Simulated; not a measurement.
**P2 (triplet): correlated methods under varied settings**

Aim: run P2 (triplet) at one geometry under a spread of methods and options, and see what each costs and gives.

Method: the settings change from run to run; program: unnamed code, Gaussian basis.

19 further runs of the same task are left out: 7 that didn't finish, 12 set aside as unsound or not needed.

### Step 1. The geometry

The geometry is a PBE0/def2-TZVP stationary point (not a proven minimum).

2 atoms, charge 0, spin multiplicity 3.

Atoms are counted from 1 here; the program's logs count them from 0.

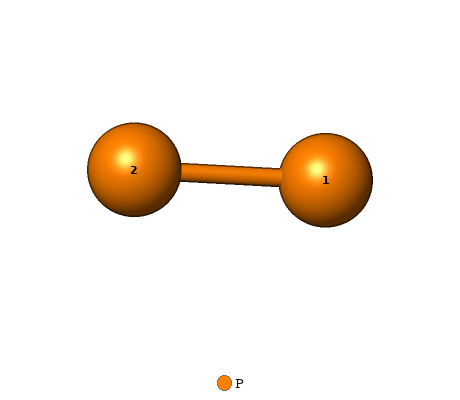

The geometry (phosphorus orange); atoms are numbered from 1 in the order of the file.

### Step 2. CASCI(10,7)/6-31G

in.yaml

```yaml
crystal:
  periodic: [false, false, false]
  atoms:
    - {symbol: P, position_ang: [0.000000, 0.000000, 0.000000]}
    - {symbol: P, position_ang: [0.000000, 0.000000, 2.055800]}
basis:
  gaussian: {orbitals: 6-31G}
magnetization: {spin_polarized: false, initial_magnetization: 2}
correlation: {active_space: {window: {electrons: 10, orbitals: 7}, fixed_orbitals: true}}
```

Command:

```sh
> dft run in.yaml --threads 1 --pin off --events-out ev --progress --plain --max-ram 2393MiB
```

The log of the run:

```text
Functional definition: HF
  name "HF"
  cite "Fock, Z. Phys. 61, 126 (1930) doi:10.1007/BF01340294"
  parent pbe
  exchange = exact_x
  correlation = 0
280 factors; integrals over basis functions are off by at most 1.5e-4 eV
mean field evaluation 1: about -18538.4278 eV, gradient 5.7e0 eV
mean field evaluation 2: about -18538.4318 eV, gradient 5.7e0 eV
mean field evaluation 4: about -18538.6320 eV, gradient 3.3e-1 eV
mean field evaluation 8: about -18538.6327 eV, gradient 3.1e-6 eV
mean field evaluation 16: about -18539.2359 eV, gradient 9.7e-1 eV
mean field evaluation 32: about -18539.3718 eV, gradient 3.8e-1 eV
mean field evaluation 64: about -18537.9280 eV, gradient 5.3e-2 eV
mean field evaluation 96: about -18539.2311 eV, gradient 2.7e0 eV
mean field evaluation 128: about -18539.3746 eV, gradient 5.0e-4 eV
mean field -18539.37217249 eV, -681.3093609012 hartree, gradient 2.1e-6 eV, S^2 2.000000; 16 other end points of the search recorded, 0 dependent functions left out
reference -18539.37217249 eV, -681.3093609012 hartree; 16, 14 occupied and 10, 12 virtual orbitals, 280 factors
state -18540.61285789 eV, -681.3549552486 hartree
Total energy: -18540.61285789 eV, -681.3549552486 hartree
```

It took 5.5 s on 1 thread of Intel Xeon at 2.50GHz, shared host.

From the report: 52 determinants; active occupations 2.00, 2.00, 2.00, 1.48, 1.33, 0.67, 0.52.

### Step 3. CCSD/6-31++G**

in.yaml

```yaml
crystal:
  periodic: [false, false, false]
  atoms:
    - {symbol: P, position_ang: [0.000000, 0.000000, 0.000000]}
    - {symbol: P, position_ang: [0.000000, 0.000000, 2.055800]}
basis:
  gaussian: {orbitals: "6-31++G**"}
magnetization: {spin_polarized: false, initial_magnetization: 2}
hamiltonian: {xc: {name: PBE0}, pseudopotentials: {relativity: scalar}}
correlation: {method: ccsd, electrons: outside_noble_gas}
output: {forces: true}
```

Same command.

The log of the run, cut to the lines that bear on the results:

```text
Functional definition: PBE0
  name "PBE0"
  cite "Adamo & Barone, J. Chem. Phys. 110, 6158 (1999) doi:10.1063/1.478522"
  cite "Perdew, Burke & Ernzerhof, Phys. Rev. Lett. 77, 3865 (1996) doi:10.1103/PhysRevLett.77.3865"
  parent pbe
[...]
390 factors; integrals over basis functions are off by at most 8.4e-4 eV
[...]
mean field -18606.28868395 eV, -683.7684973396 hartree, gradient 5.1e-6 eV, S^2 2.000000; 2 other end points of the search recorded, 0 dependent functions left out
[...]
unrestricted determinant -18581.10615458 eV, -682.8430564547 hartree, S^2 2.5499
10 core orbitals not correlated: weight in the atoms' cores, before any rotation towards them, 1.000 or more for the frozen orbitals, at most 0.000 for the correlated occupied ones
reference -18580.42956948 eV, -682.8181924109 hartree; 6, 4 occupied and 30, 32 virtual orbitals, 390 factors
second order -4.96488594 eV of doubles, -0.22828908 eV of singles
cycle   1  -5.54133929 eV  change   -3.5e-1 eV  update   7.6e-2
[...]
cycle  15  -5.88378421 eV  change    2.6e-7 eV  update   3.5e-7
WARN: the results are in doubt because among natural orbitals full CI differs from the method by -0.150 eV
[...]
Total energy: -18586.31335369 eV, -683.0344174923 hartree
Relativity: scalar
Atom 0 at     0.000000     0.000000     0.000000 Å, force     0.000000     0.000000    -0.752898 eV/Å
Atom 1 at     0.000000     0.000000     2.055800 Å, force     0.000000    -0.000000     0.752898 eV/Å
Dipole moment:    -0.000000    -0.000000     0.000000 e Å
In doubt: among natural orbitals full CI differs from the method by -0.150 eV
```

Run time: 14 s. Hardware: 1 thread of Intel Xeon at 2.50GHz, shared host.

From the report: correlation -5.8838 eV; T1 0.016; largest double amplitude 0.19. The orbitals are Kohn-Sham ones, so correlation energy and T1 don't compare with those on Hartree-Fock orbitals. The program marks this result as in doubt; its last lines say why.

### Step 4. CCSDT(Q)/B on UHF/cc-pVDZ

in.yaml

```yaml
crystal:
  periodic: [false, false, false]
  atoms:
    - {symbol: P, position_ang: [0.000000, 0.000000, 0.000000]}
    - {symbol: P, position_ang: [0.000000, 0.000000, 2.055800]}
basis:
  gaussian: {orbitals: cc-pVDZ}
magnetization: {spin_polarized: true, initial_magnetization: 2}
correlation: {method: ccsdt_q_b, electrons: outside_noble_gas}
```

Launched as before.

The log of the run, cut to the lines that bear on the results:

```text
Functional definition: HF
  name "HF"
  cite "Fock, Z. Phys. 61, 126 (1930) doi:10.1007/BF01340294"
  parent pbe
[...]
651 factors; integrals over basis functions are off by at most 1.1e-7 eV
[...]
mean field -18542.35585862 eV, -681.4190093440 hartree, gradient 7.9e-6 eV, S^2 2.524775; 17 other end points of the search recorded, 0 dependent functions left out
determinant -18542.35585862 eV, -681.4190093440 hartree, with singles and doubles -18547.89157903 eV, -681.6224433169 hartree
determinant -18541.35128962 eV, -681.3820921141 hartree, with singles and doubles -18547.21567510 eV, -681.5976043057 hartree
determinant -18540.82632088 eV, -681.3627998689 hartree, with singles and doubles -18546.75138966 eV, -681.5805421304 hartree
determinant -18540.48320430 eV, -681.3501905671 hartree, with singles and doubles -18546.80410192 eV, -681.5824792704 hartree
determinant -18539.20137445 eV, -681.3030841889 hartree, with singles and doubles -18544.52161068 eV, -681.4985992641 hartree
determinant -18539.18272048 eV, -681.3023986682 hartree, with singles and doubles -18544.39106927 eV, -681.4938019560 hartree
determinant -18542.13775176 eV, -681.4109940648 hartree, with singles and doubles -18547.94085469 eV, -681.6242541639 hartree
10 core orbitals not correlated: weight in the atoms' cores, before any rotation towards them, 1.000 or more for the frozen orbitals, at most 0.000 for the correlated occupied ones
reference -18542.35585862 eV, -681.4190093440 hartree; 6, 4 occupied and 20, 22 virtual orbitals, 651 factors
second order -4.24242302 eV of doubles, -0.00000000 eV of singles
cycle   1  -4.89081322 eV  change   -6.5e-1 eV  update   1.0e-1
[...]
cycle  28  -6.16449945 eV  change    1.2e-6 eV  update   4.1e-7
perturbative correction -0.15939094 eV, -0.0058575090 hartree
WARN: these amplitudes may be one of several solutions (largest doubles amplitude 0.89, level shift 0.00 eV)
Total energy: -18548.67974901 eV, -681.6514080293 hartree
```

It took 61 s on 1 thread of Intel Xeon at 2.50GHz, shared host.

From the report: ⟨S²⟩ of the determinant 2.525 (pure triplet: 2.00); correlation -6.3239 eV; T1 0.091; largest double amplitude 0.89. The determinant is far from a pure spin state, so its energy mixes those of several spin states (harmless only where they are near-degenerate, as at dissociation). The report flags that the cluster equations may have other roots.

### Step 5. CCSD/def2-mTZVP

in.yaml

```yaml
crystal:
  periodic: [false, false, false]
  atoms:
    - {symbol: P, position_ang: [0.000000, 0.000000, 0.000000]}
    - {symbol: P, position_ang: [0.000000, 0.000000, 2.055800]}
basis:
  gaussian: {orbitals: def2-mTZVP}
magnetization: {spin_polarized: true, initial_magnetization: 2}
hamiltonian: {xc: {name: r2SCAN}}
correlation: {method: ccsd, electrons: all, diis_vectors: 1}
accuracy: high
output: {forces: true}
```

Same command.

The log of the run, cut to the lines that bear on the results:

```text
Functional definition: r2SCAN
  name "r2SCAN"
  cite "Furness, Kaplan, Ning, Perdew & Sun, J. Phys. Chem. Lett. 11, 8208 (2020) doi:10.1021/acs.jpclett.0c02405"
  cite "Furness, Kaplan, Ning, Perdew & Sun, J. Phys. Chem. Lett. 11, 9248 (2020) doi:10.1021/acs.jpclett.0c03077"
  parent r2scan
[...]
692 factors; integrals over basis functions are off by at most 3.2e-9 eV
[...]
mean field -18573.27059263 eV, -682.5551048643 hartree, gradient 1.7e-8 eV, S^2 2.009902; 13 other end points of the search recorded, 0 dependent functions left out
reference -18541.70187059 eV, -681.3949757271 hartree; 16, 14 occupied and 28, 30 virtual orbitals, 692 factors
second order -6.76023992 eV of doubles, -0.25625650 eV of singles
cycle   1  -7.19859069 eV  change   -1.9e-1 eV  update   7.6e-2
[...]
cycle  39  -7.55393245 eV  change   -1.7e-9 eV  update  8.7e-10
WARN: the results are in doubt because among natural orbitals full CI differs from the method by -0.151 eV
[...]
Total energy: -18549.25580303 eV, -681.6725776243 hartree
Atom 0 at     0.000000     0.000000     0.000000 Å, force    -0.000000    -0.000000    -0.683736 eV/Å
Atom 1 at     0.000000     0.000000     2.055800 Å, force    -0.000000     0.000000     0.683736 eV/Å
Dipole moment:    -0.000000    -0.000000    -0.000000 e Å
In doubt: among natural orbitals full CI differs from the method by -0.151 eV
```

Run time: 2 min. Hardware: 1 thread of Intel Xeon at 2.50GHz, shared host; peak memory 0.31 GiB.

From the report: ⟨S²⟩ of the determinant 2.010 (pure triplet: 2.00); correlation -7.5539 eV; T1 0.005; largest double amplitude 0.18. The orbitals are Kohn-Sham ones, so correlation energy and T1 don't compare with those on Hartree-Fock orbitals. Mind the lines of doubt at the end of the log.

### Step 6. All runs side by side

 † marks a result that the program doubts.

| level | correlated | functions | energy (eV) | time |
| --- | --- | --- | --- | --- |
| CASCI(10,7)/6-31G |  | 26 | -18540.6129 | 5.5 s |
| CCSD/6-31++G** (on PBE0 orbitals, relativity set) † | outside noble gas | 46 | -18586.3134 | 14 s |
| CCSDT(Q)/B on UHF/cc-pVDZ † | outside noble gas | 36 | -18548.6797 | 61 s |
| CCSD/def2-mTZVP (on r2SCAN orbitals) † | all | 44 | -18549.2558 | 2 min |

### Step 7. What came out

| quantity | value |
| --- | --- |
| runs | 4 |
| quickest | CASCI(10,7)/6-31G, 5.5 s |
| slowest | CCSD/def2-mTZVP (on r2SCAN orbitals) †, 2 min |

**Reading.** Total energies in different bases, with other cores or another treatment of relativity can't be set against each other. CCSD/def2-mTZVP (on r2SCAN orbitals) † took 22 times as long as CASCI(10,7)/6-31G; the jobs differ in more than the method.
